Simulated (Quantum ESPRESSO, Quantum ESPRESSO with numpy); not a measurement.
# Carriers in GaAs, part 6 of 6

Wanted: the gap, valleys, effective masses and constant-relaxation-time transport of GaAs.

Quantum ESPRESSO 7.5; DFT PBEsol, scalar-relativistic, plane waves, GBRV ultrasoft pseudopotentials.

So far. Step 4 (Ground state): At this level the gap is 0.44 eV on the k-mesh of the self-consistent run, which can miss the band edges. Step 6 (Bands along a path): On this path the gap is direct, 0.44 eV, with the valence top at Γ and the conduction bottom at Γ. The relaxed cell has a = 5.656 Å (conventional setting).

## 9. Effective masses

The curvature is taken from levels at small steps around each extremum, in 13 directions and at two step lengths.

Contents of bands.in:

```
&control
  verbosity = 'high'
   calculation = 'bands'
   prefix = 'x'
   outdir = './tmp'
   pseudo_dir = './pseudo'
/
&system
  nbnd = 20
   ibrav = 0
   nat = 2
   ntyp = 2
   ecutwfc = 45.0
   ecutrho = 270.0
   occupations = 'fixed'
/
&electrons
  diago_full_acc = .true.
  diago_thr_init = 1.0d-9
   conv_thr = 1.0d-12
   mixing_beta = 0.7
   electron_maxstep = 100
/
ATOMIC_SPECIES
 Ga     69.7230  Ga.upf
 As     74.9216  As.upf
CELL_PARAMETERS angstrom
     0.000000000    2.827987136    2.827987136
     2.827987136    0.000000000    2.827987136
     2.827987136    2.827987136    0.000000000
ATOMIC_POSITIONS crystal
 Ga     0.000000000   0.000000000   0.000000000
 As     0.250000000   0.250000000   0.250000000
K_POINTS crystal
 212
   0.000000000  0.000000000  0.000000000 1
   0.000000000  0.003600705  0.003600705 1
   0.003600705  0.000000000  0.003600705 1
   0.003600705  0.003600705  0.000000000 1
   0.002546083  0.002546083  0.005092166 1
  -0.002546083  0.002546083  0.000000000 1
   0.002546083  0.005092166  0.002546083 1
  -0.002546083  0.000000000  0.002546083 1
      [... 204 more points cut here ...]
```

On the command line:

```
OMP_NUM_THREADS=1 mpirun -n 8 pw.x -nk 8 -in bands.in > bands.out
```

The program printed:

```text
[banner, memory and clock lines left out]
Program PWSCF v.7.5

     Atomic positions and unit cell read from directory:
     ./tmp/x.save/

     Message from routine setup:
     using ibrav=0 with symmetry is DISCOURAGED, use correct ibrav instead

     G-vector sticks info

     bravais-lattice index     =            0
     lattice parameter (alat)  =       7.5577  a.u.
     unit-cell volume          =     305.2523 (a.u.)^3
     number of atoms/cell      =            2
     number of atomic types    =            2
     number of electrons       =        24.00
     number of Kohn-Sham states=           20
     kinetic-energy cutoff     =      45.0000  Ry
     charge density cutoff     =     270.0000  Ry
     Exchange-correlation= SLA  PW   PSX  PSC
                           (   1   4  10   8   0   0   0)

     celldm(1)=   7.557729  celldm(2)=   0.000000  celldm(3)=   0.000000
     celldm(4)=   0.000000  celldm(5)=   0.000000  celldm(6)=   0.000000

     crystal axes: (cart. coord. in units of alat)
               a(1) = (   0.000000   0.707107   0.707107 )
               a(2) = (   0.707107   0.000000   0.707107 )
               a(3) = (   0.707107   0.707107   0.000000 )

     reciprocal axes: (cart. coord. in units 2 pi/alat)
               b(1) = ( -0.707107  0.707107  0.707107 )
               b(2) = (  0.707107 -0.707107  0.707107 )
               b(3) = (  0.707107  0.707107 -0.707107 )

     PseudoPot. # 1 for Ga read from file:
     ./pseudo/Ga.upf
     Pseudo is Ultrasoft + core correction, Zval = 19.0
     Using radial grid of  871 points,  6 beta functions with:
                l(1) =   0
                l(2) =   0
                l(3) =   1
                l(4) =   1
                l(5) =   2
                l(6) =   2
     Q(r) pseudized with  8 coefficients,  rinner =    1.250   1.250   1.250
                                                       1.250   1.250

     PseudoPot. # 2 for As read from file:
     ./pseudo/As.upf
     Pseudo is Ultrasoft + core correction, Zval =  5.0
     Using radial grid of  875 points,  6 beta functions with:
                l(1) =   0
                l(2) =   0
                l(3) =   1
                l(4) =   1
                l(5) =   2
                l(6) =   2
     Q(r) pseudized with  8 coefficients,  rinner =    1.300   1.300   1.300
                                                       1.300   1.300

     atomic species   valence    mass     pseudopotential
     Ga               19.00    69.72300     Ga( 1.00)
     As                5.00    74.92160     As( 1.00)

     24 Sym. Ops. (no inversion) found

   Cartesian axes

     site n.     atom                  positions (alat units)
         1        Ga     tau(   1) = (   0.0000000   0.0000000   0.0000000  )
         2        As     tau(   2) = (   0.3535534   0.3535534   0.3535534  )

   Crystallographic axes

     site n.     atom                  positions (cryst. coord.)
         1        Ga     tau(   1) = (  0.0000000  0.0000000  0.0000000  )
         2        As     tau(   2) = (  0.2500000  0.2500000  0.2500000  )

     number of k points=   212
                       cart. coord. in units 2pi/alat
        k(    1) = (   0.0000000   0.0000000   0.0000000), wk =   0.0094340
        k(    2) = (   0.0050922  -0.0000000   0.0000000), wk =   0.0094340
        k(    3) = (  -0.0000000   0.0050922   0.0000000), wk =   0.0094340
        k(    4) = (  -0.0000000  -0.0000000   0.0050922), wk =   0.0094340
        k(    5) = (   0.0036007   0.0036007   0.0000000), wk =   0.0094340
        k(    6) = (   0.0036007  -0.0036007   0.0000000), wk =   0.0094340
        [...]

                       cryst. coord.
        k(    1) = (   0.0000000   0.0000000   0.0000000), wk =   0.0094340
        k(    2) = (   0.0000000   0.0036007   0.0036007), wk =   0.0094340
        k(    3) = (   0.0036007   0.0000000   0.0036007), wk =   0.0094340
        k(    4) = (   0.0036007   0.0036007  -0.0000000), wk =   0.0094340
        k(    5) = (   0.0025461   0.0025461   0.0050922), wk =   0.0094340
        k(    6) = (  -0.0025461   0.0025461   0.0000000), wk =   0.0094340
        [...]

     Dense  grid:    22995 G-vectors     FFT dimensions: (  40,  40,  40)

     Smooth grid:    12387 G-vectors     FFT dimensions: (  36,  36,  36)

     Dynamical RAM for                 wfc:       0.47 MB

     Dynamical RAM for     wfc (w. buffer):       0.47 MB

     Dynamical RAM for           str. fact:       0.70 MB

     Dynamical RAM for           local pot:       0.00 MB

     Dynamical RAM for          nlocal pot:       0.85 MB

     Dynamical RAM for                qrad:       2.64 MB

     Dynamical RAM for          rho,v,vnew:       2.52 MB

     Dynamical RAM for           G-vectors:       1.41 MB

     Dynamical RAM for          h,s,v(r/c):       0.07 MB

     Dynamical RAM for          <psi|beta>:       0.01 MB

     Dynamical RAM for                 psi:       0.95 MB

     Dynamical RAM for                hpsi:       0.95 MB

     Dynamical RAM for                spsi:       0.95 MB

     Dynamical RAM for      wfcinit/wfcrot:       0.96 MB

     Dynamical RAM for           addusdens:       8.51 MB

     The potential is recalculated from file :
     ./tmp/x.save/charge-density

     Starting wfcs are   16 randomized atomic wfcs +    4 random wfcs

     Band Structure Calculation
     Davidson diagonalization with overlap

     Computing kpt #:     1  of    27 on this pool

     Computing kpt #:     2  of    27 on this pool

     Computing kpt #:     3  of    27 on this pool

     Computing kpt #:     4  of    27 on this pool

     Computing kpt #:     5  of    27 on this pool

     Computing kpt #:     6  of    27 on this pool

     Computing kpt #:     7  of    27 on this pool

     Computing kpt #:     8  of    27 on this pool

     Computing kpt #:     9  of    27 on this pool

     Computing kpt #:    10  of    27 on this pool

     Computing kpt #:    11  of    27 on this pool

     Computing kpt #:    12  of    27 on this pool

     Computing kpt #:    13  of    27 on this pool

     Computing kpt #:    14  of    27 on this pool

     Computing kpt #:    15  of    27 on this pool

     Computing kpt #:    16  of    27 on this pool

[...]
Computing kpt #:    20  of    27 on this pool

     Computing kpt #:    21  of    27 on this pool

     Computing kpt #:    22  of    27 on this pool

     Computing kpt #:    23  of    27 on this pool

     Computing kpt #:    24  of    27 on this pool

     Computing kpt #:    25  of    27 on this pool

     Computing kpt #:    26  of    27 on this pool

     Computing kpt #:    27  of    27 on this pool

     ethr =  1.00E-09,  avg # of iterations = 59.7

     End of band structure calculation

          k = 0.0000 0.0000 0.0000 (  1471 PWs)   bands (ev):

   -86.9822 -86.9822 -86.9822  -7.5956  -7.5956  -7.5956  -7.5151  -7.5151
    -5.6088   7.1401   7.1401   7.1401   7.5820  10.8404  10.8404  10.8404
    14.5729  17.2726  17.2726  18.6231

          k = 0.0051-0.0000 0.0000 (  1471 PWs)   bands (ev):

   -86.9822 -86.9822 -86.9822  -7.5957  -7.5956  -7.5956  -7.5151  -7.5151
    -5.6086   7.1307   7.1394   7.1394   7.5913  10.8396  10.8414  10.8414
    14.5742  17.2676  17.2728  18.6235

          k =-0.0000 0.0051 0.0000 (  1471 PWs)   bands (ev):

   -86.9822 -86.9822 -86.9822  -7.5957  -7.5956  -7.5956  -7.5151  -7.5151
    -5.6086   7.1307   7.1394   7.1394   7.5913  10.8396  10.8414  10.8414
    14.5742  17.2676  17.2728  18.6235

          k =-0.0000-0.0000 0.0051 (  1471 PWs)   bands (ev):

   -86.9822 -86.9822 -86.9822  -7.5957  -7.5956  -7.5956  -7.5151  -7.5151
    -5.6086   7.1307   7.1394   7.1394   7.5913  10.8396  10.8414  10.8414
    14.5742  17.2676  17.2728  18.6235

     [... levels at further points cut ...]
          k = 0.0110-0.0110-0.0110 (  1471 PWs)   bands (ev):

   -86.9822 -86.9822 -86.9822  -7.5959  -7.5956  -7.5956  -7.5151  -7.5151
    -5.6059   7.0227   7.1358   7.1358   7.6874  10.8432  10.8468  10.8468
    14.5913  17.2397  17.2397  18.6034

     XML data file, pseudopotentials, collected wavefunctions
```

The job ended after 7 s (8 MPI ranks of AMD EPYC 9B45 (Zen 5), shared host; peak memory 0.09 GiB; 54 s of CPU time).

Numbers from this step:

* gap: 0.4419 eV
* least direct gap at the extrema: 0.4419 eV

Principal masses from central differences at 0.008 and 0.03 1/Å; none where several bands meet, where no mass tensor could be fitted or where the gap at the point is too small for a parabola; 0.04 and 0.08 1/Å away from Γ, extrapolated to zero step, since the plane-wave count jumps with k. Band extrema:

| band | point | k1 | k2 | k3 | valleys in the zone | degeneracy | E - E_VBM (eV) | direct gap there (eV) | m1 (m_e) | m2 (m_e) | m3 (m_e) | DOS mass of one valley (m_e) | conductivity mass (m_e) | non-parabolicity (1/eV) |
| --- | --- | --- | --- | --- | --- | --- | --- | --- | --- | --- | --- | --- | --- | --- |
| conduction | Γ | 0 | 0 | 0 | 1 | 1 | 0.4419 | 0.4419 | 0.0262 | 0.0262 | 0.0262 | 0.0262 | 0.0262 | 2.2 |
| conduction | L | 0 | 0 | -0.5 | 4 | 1 | 0.9245 | 2.069 | 0.0991 | 0.0991 | 1.67 | 0.254 | 0.144 | 0.35 |
| conduction | Γ-X 0.86 | 0 | 0.4301 | 0.4301 | 6 | 1 | 1.311 | 3.92 | 0.213 | 0.213 | 1.11 | 0.37 | 0.292 | - |
| valence | Γ | 0 | 0 | 0 | 1 | 3 | 0 | 0.4419 | - | - | - | - | - | - |

Cartesian directions of the cell. Directional masses, by row:

| band | point | branch from the edge | offset from the edge (eV) | m along 100 (m_e) | m along 010 (m_e) | m along 001 (m_e) | m along 110 (m_e) | m along 101 (m_e) | m along 011 (m_e) | m along 111 (m_e) |
| --- | --- | --- | --- | --- | --- | --- | --- | --- | --- | --- |
| conduction | Γ | 1 | 0 | 0.0261 | 0.0261 | 0.0261 | 0.0262 | 0.0262 | 0.0262 | 0.0262 |
| conduction | L | 1 | 0 | 0.144 | 0.144 | 0.144 | 0.266 | 0.0992 | 0.0992 | 0.111 |
| conduction | Γ-X 0.86 | 1 | 0 | 1.12 | 0.213 | 0.213 | 0.358 | 0.358 | 0.214 | 0.292 |
| valence | Γ | 1 | 0 | 0.34 | 0.34 | 0.34 | 2.45 | 2.45 | 2.45 | 0.8 |
| valence | Γ | 2 | 0 | 0.34 | 0.34 | 0.34 | 0.34 | 0.34 | 0.34 | 0.8 |
| valence | Γ | 3 | 0 | 0.026 | 0.026 | 0.026 | 0.0245 | 0.0245 | 0.0245 | 0.024 |

The band alignment (eV, zero at the valence-band maximum):

|  | energy (eV) |
| --- | --- |
| conduction Γ | 0.44 |
| conduction L | 0.93 |
| conduction Γ-X 0.86 | 1.31 |
| valence Γ | 0.00 |
| valence Γ | 0.00 |
| valence Γ | 0.00 |

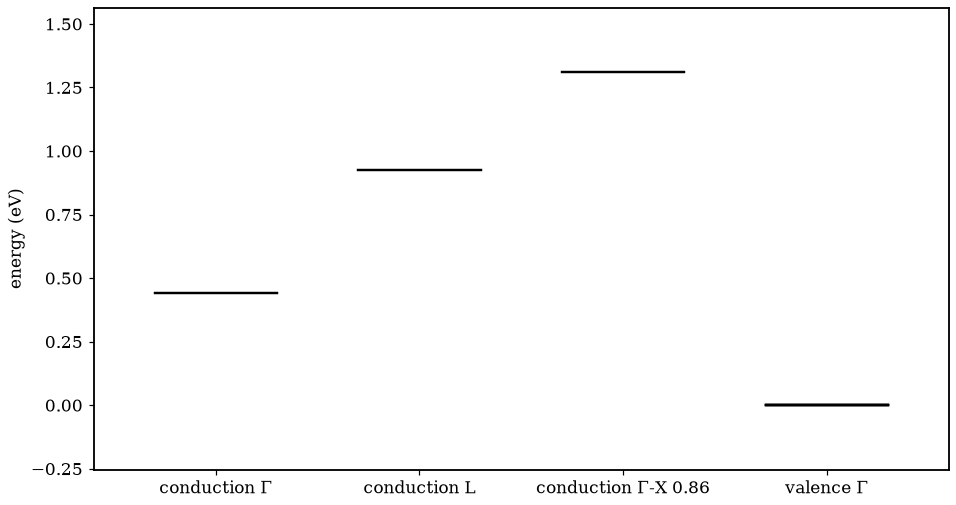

Band alignment.

The refined gap is 0.442 eV, within a few meV of the value on the ground-state mesh. The valence top is threefold here, which spin–orbit coupling would split.

## 10. Boltzmann transport at constant relaxation time

The bands are interpolated by star functions and summed on a fine mesh. With rigid bands and one relaxation time τ, the Seebeck coefficient is free of τ and the conductivities scale with it.

This step: DFT PBEsol, scalar-relativistic, plane waves, GBRV ultrasoft pseudopotentials (Quantum ESPRESSO with numpy post-processing).

This step gave:

```
hole density-of-states mass at 300 K     : 1.1 m_e, all valleys
electron density-of-states mass at 300 K : 0.0452 m_e, all valleys; rough where light
gap used                                 : 0.4419 eV
```

Rigid bands, constant relaxation time; rows that the mesh does not resolve are left out; x, y and z agree. Transport, by row:

| T (K) | doping (cm^-3, + holes) | mu - E_VBM (eV) | S x (uV/K) | sigma/tau x (1/(Ω m s)) | kappa_e/tau x (W/(m K s)) | S² sigma/tau x (W/(m K² s)) | R_H, B along z (cm³/C) | Lorenz number (1e-8 V²/K²) | conductivity mass (m_e) | minority/majority carriers | mean S with tau ~ 1/DOS (uV/K) |
| --- | --- | --- | --- | --- | --- | --- | --- | --- | --- | --- | --- |
| 300 | -1.00e21 | 1.347 | -29.6 | 1.35e20 | 9.99e14 | 1.19e11 | -0.0051 | 2.46 | 0.208 | 6.80e-25 | 17.7 |
| 300 | -3.00e20 | 1.128 | -42.1 | 5.19e19 | 3.67e14 | 9.19e10 | -0.0179 | 2.35 | 0.163 | 1.10e-20 | -18.8 |
| 300 | -1.00e20 | 1.007 | -69.4 | 2.10e19 | 1.53e14 | 1.01e11 | -0.0586 | 2.44 | 0.134 | 3.50e-18 | 22.5 |
| 300 | 1.00e17 | 0.1466 | 735.9 | 7.28e15 | 4.60e10 | 3.95e9 | 82.4 | 2.1 | 0.387 | 2.60e-5 | 629.3 |
| 300 | 1.00e18 | 0.0868 | 538.2 | 7.29e16 | 4.43e11 | 2.11e10 | 8.24 | 2.02 | 0.386 | 2.60e-7 | 466.3 |
| 300 | 3.00e18 | 0.0578 | 444 | 2.20e17 | 1.33e12 | 4.33e10 | 2.73 | 2.02 | 0.385 | 2.80e-8 | 373.1 |
| 300 | 1.00e19 | 0.0247 | 342.2 | 7.39e17 | 4.44e12 | 8.65e10 | 0.808 | 2 | 0.381 | 2.40e-9 | 273.6 |
| 300 | 3.00e19 | -0.0089 | 252.4 | 2.27e18 | 1.33e13 | 1.45e11 | 0.257 | 1.96 | 0.372 | 2.10e-10 | 191.3 |
| 300 | 1.00e20 | -0.056 | 158.9 | 7.95e18 | 4.47e13 | 2.01e11 | 0.0694 | 1.87 | 0.354 | 1.00e-11 | 122.7 |
| 300 | 3.00e20 | -0.1259 | 79.5 | 2.44e19 | 1.53e14 | 1.54e11 | 0.0204 | 2.09 | 0.347 | 2.30e-13 | 58.8 |
| 300 | 1.00e21 | -0.282 | 36.9 | 7.20e19 | 5.19e14 | 9.80e10 | 0.00563 | 2.4 | 0.392 | 1.70e-16 | 19 |
| 600 | -1.00e21 | 1.329 | -57.2 | 1.32e20 | 1.98e15 | 4.30e11 | -0.00518 | 2.5 | 0.214 | 6.30e-13 | 13.1 |
| 600 | -3.00e20 | 1.115 | -82.6 | 5.05e19 | 7.12e14 | 3.45e11 | -0.0181 | 2.35 | 0.167 | 1.30e-10 | -8.5 |
| 600 | -1.00e20 | 0.9825 | -117.3 | 2.03e19 | 3.22e14 | 2.79e11 | -0.0601 | 2.65 | 0.139 | 5.20e-9 | 67.8 |
| 600 | -3.00e19 | 0.8633 | -110.3 | 8.18e18 | 1.77e14 | 9.96e10 | -0.22 | 3.61 | 0.103 | 1.70e-7 | 38.5 |
| 600 | 1.00e17 | 0.3249 | -112 | 5.32e16 | 9.03e12 | 6.67e8 | -45.6 | 28.3 | - | 0.42 | -345.9 |
| 600 | 1.00e18 | 0.2335 | 521.8 | 8.57e16 | 6.24e12 | 2.33e10 | 2.39 | 12.1 | 0.333 | 0.013 | -379.4 |
| 600 | 3.00e18 | 0.177 | 512.6 | 2.36e17 | 4.36e12 | 6.20e10 | 2.07 | 3.08 | 0.359 | 0.0014 | -24.9 |
| 600 | 1.00e19 | 0.1136 | 420 | 7.79e17 | 8.59e12 | 1.37e11 | 0.67 | 1.84 | 0.362 | 1.30e-4 | 297.4 |
| 600 | 3.00e19 | 0.0534 | 327 | 2.34e18 | 2.44e13 | 2.51e11 | 0.222 | 1.73 | 0.361 | 1.30e-5 | 272.5 |
| 600 | 1.00e20 | -0.0205 | 225.9 | 7.86e18 | 8.32e13 | 4.01e11 | 0.0646 | 1.76 | 0.359 | 9.60e-7 | 184.9 |
| 600 | 3.00e20 | -0.1096 | 139.2 | 2.34e19 | 2.70e14 | 4.53e11 | 0.0203 | 1.92 | 0.362 | 5.70e-8 | 104.7 |
| 600 | 1.00e21 | -0.2735 | 71.5 | 7.13e19 | 9.65e14 | 3.64e11 | 0.00559 | 2.25 | 0.395 | 7.20e-10 | 40.7 |
| 900 | -3.00e20 | 1.089 | -121.3 | 4.82e19 | 1.06e15 | 7.10e11 | -0.0186 | 2.44 | 0.175 | 4.80e-7 | 22.9 |
| 900 | -1.00e20 | 0.9422 | -158.6 | 1.93e19 | 4.98e14 | 4.84e11 | -0.0622 | 2.87 | 0.146 | 9.50e-6 | 51.3 |
| 900 | -3.00e19 | 0.801 | -165.2 | 7.56e18 | 2.61e14 | 2.06e11 | -0.231 | 3.83 | 0.112 | 2.00e-4 | -2.3 |
| 900 | -1.00e19 | 0.6663 | -162.2 | 3.36e18 | 1.17e14 | 8.82e10 | -0.696 | 3.86 | 0.0843 | 0.0033 | -66.4 |
| 900 | -1.00e18 | 0.4559 | -195.7 | 6.88e17 | 4.90e13 | 2.63e10 | -3.97 | 7.92 | - | 0.34 | -177.6 |
| 900 | -1.00e17 | 0.4145 | -153.9 | 4.88e17 | 5.93e13 | 1.16e10 | -5.14 | 13.5 | - | 0.9 | -210.2 |
| 900 | 1.00e17 | 0.4054 | -136 | 4.57e17 | 6.23e13 | 8.45e9 | -5.31 | 15.2 | - | 0.9 | -218.3 |
| 900 | 1.00e18 | 0.368 | -18.5 | 3.71e17 | 7.43e13 | 1.28e8 | -5.1 | 22.3 | - | 0.36 | -251.6 |
| 900 | 3.00e18 | 0.3102 | 246.1 | 3.77e17 | 7.48e13 | 2.29e10 | -1.87 | 22 | - | 0.085 | -292 |
| 900 | 1.00e19 | 0.2221 | 418 | 8.13e17 | 4.51e13 | 1.42e11 | 0.363 | 6.16 | 0.35 | 0.0092 | -242.6 |
| 900 | 3.00e19 | 0.1348 | 367.9 | 2.31e18 | 4.73e13 | 3.12e11 | 0.198 | 2.28 | 0.367 | 0.001 | 72.7 |
| 900 | 1.00e20 | 0.032 | 271.3 | 7.62e18 | 1.25e14 | 5.61e11 | 0.0613 | 1.82 | 0.37 | 8.10e-5 | 198.5 |
| 900 | 3.00e20 | -0.0798 | 183.1 | 2.25e19 | 3.83e14 | 7.54e11 | 0.0198 | 1.89 | 0.376 | 6.40e-6 | 138.4 |
| 900 | 1.00e21 | -0.2588 | 103.5 | 7.00e19 | 1.34e15 | 7.51e11 | 0.00548 | 2.13 | 0.402 | 1.90e-7 | 64.3 |

Mean of the diagonal. The Seebeck coefficient by p-type doping:

| p-type doping (cm^-3) | 300 K (μV/K) | 600 K (μV/K) | 900 K (μV/K) |
| --- | --- | --- | --- |
| 1.0e17 | 736 | -112 | -136 |
| 1.0e18 | 538 | 522 | -18.5 |
| 3.0e18 | 444 | 513 | 246 |
| 1.0e19 | 342 | 420 | 418 |
| 3.0e19 | 252 | 327 | 368 |
| 1.0e20 | 159 | 226 | 271 |
| 3.0e20 | 79.5 | 139 | 183 |
| 1.0e21 | 36.9 | 71.5 | 104 |

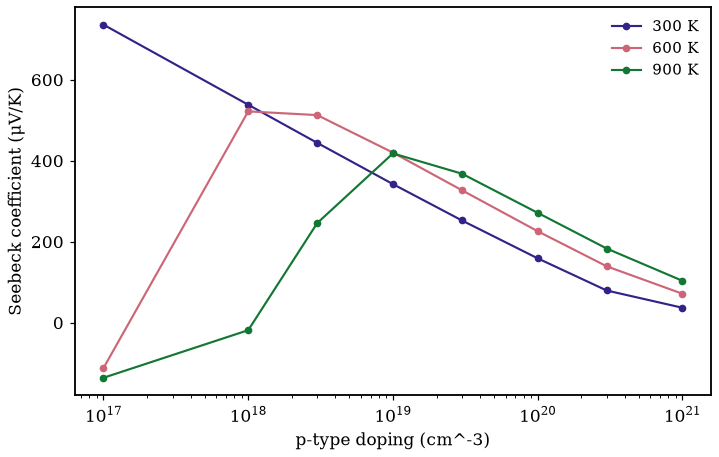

Seebeck coefficient, plotted against p-type doping.

Density of states against energy, zero at the valence-band maximum; read off at these points:

| energy (eV) | density of states (states/eV/cell) |
| --- | --- |
| -1.500 | 1.35 |
| -1.400 | 1.38 |
| -1.250 | 1.26 |
| -1.000 | 0.814 |
| -0.940 | 0.83 |
| -0.750 | 0.549 |
| -0.500 | 0.366 |
| -0.250 | 0.222 |
| 0.000 | 0.014 |
| 0.250 | 0 |
| 0.500 | 0 |
| 0.750 | 0.003 |
| 1.000 | 0.058 |
| 1.250 | 0.128 |
| 1.500 | 0.472 |
| 1.750 | 0.806 |
| 1.920 | 1.06 |

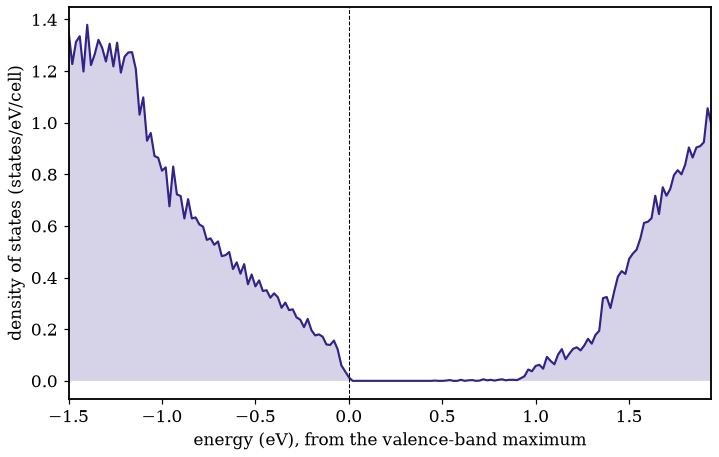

Density of states against energy.

The hot, lightly doped rows show conduction by both carriers. Its onset is set by the gap, which a semilocal level does not get right.

Settings: bands on 18×18×18 points, 1247 star functions (5 a point), sums on 108×108×108; no shift of the gap.

The thermal density-of-states mass of electrons, 0.045 mₑ, differs from 0.026 mₑ from the curvature and the valley count: the sum on the mesh is rough for so light a band.

## 11. Results

```yaml
gap: 0.442 eV, direct
valence_band_maximum: Γ
conduction_band_minimum: Γ
electron_masses_m: 0.0262, 0.0262, 0.0262
hole_masses_along_100_from_the_top_branch_down_m: 0.34, 0.34, 0.026
hole_masses_along_111_from_the_top_branch_down_m: 0.8, 0.8, 0.024
seebeck_coefficient_at_300_k_p_type_1e19_cm_minus3_x_y_z: 342, 342, 342 µV/K
```

**Reading.** GaAs has a direct gap of 0.44 eV at this level, from Γ to Γ, with conductivity masses of 0.026 mₑ (from the curvature) for electrons and 0.39 mₑ (thermal average) for holes. The conduction valley is nearly isotropic. It turns non-parabolic quickly (2.2 per eV), so the mass rises with filling. The valence top is 3-fold degenerate, so holes have several branches whose masses depend on direction. Spin–orbit coupling, left out here, would split a branch off, which lowers the hole density of states and the p-type Seebeck coefficient. At 1e20 cm⁻³ and 300 K the power factor over τ is larger for holes, by a factor of 2.0; equal relaxation times are assumed, which favours heavy bands. At low doping and high temperature, carriers excited across this gap cut the Seebeck coefficient and raise the Lorenz number. In a two-band k·p picture mₑ/m* = 1 + E_P/E_g, which gives a Kane energy of 16 eV: the mass scales with the gap, so a level that opens the gap makes the electrons heavier. Between 1e17 and 1e18 cm⁻³ the Seebeck coefficient of holes falls by 198 µV/K, the (k/e) ln 10 = 198 µV/K a decade of a non-degenerate gas. Semilocal functionals usually give gaps that are too small, and light masses that are too light along with them. Spin–orbit coupling is left out, which can shift and split bands of the heavier elements.

Calculation against experiment:

| quantity | measured | PBEsol GBRV ultrasoft, Quantum ESPRESSO |
| --- | --- | --- |
| lattice constant a (Å) | 5.653 | 5.656 (+0.1 %) |
| band gap (direct gap) (eV) | 1.418 | 0.44 (-0.98 eV) |

Measured values from pmc:9457441 (2022) and arxiv:0805.2212 (2008).

**Verdict.** The lattice constant a is off by +0.1 %: good agreement. The band gap is off by -0.98 eV: a clear miss. Local and semilocal functionals usually give gaps below the measured ones. An optical gap can lie under the band gap by the exciton's binding. Zero-point and thermal motion shift the measured gap. The grades are ours: good and fair within 0.7 and 1.5 % for the lattice constant a. Zero-point motion and thermal expansion are not in the computed lattice constants.

[Launcher and loader lines and one remark on files are left out of these logs.]

[Logs are printed without paths, hosts, clocks, repeated set-up lines and the standing remarks that a program may print on its own settings, such as how far it seeks lower states.]

[Hosts, paths, dates, database ids (printed as entryN), source tags and the programs' standing remarks are cut or masked in the printed files.]
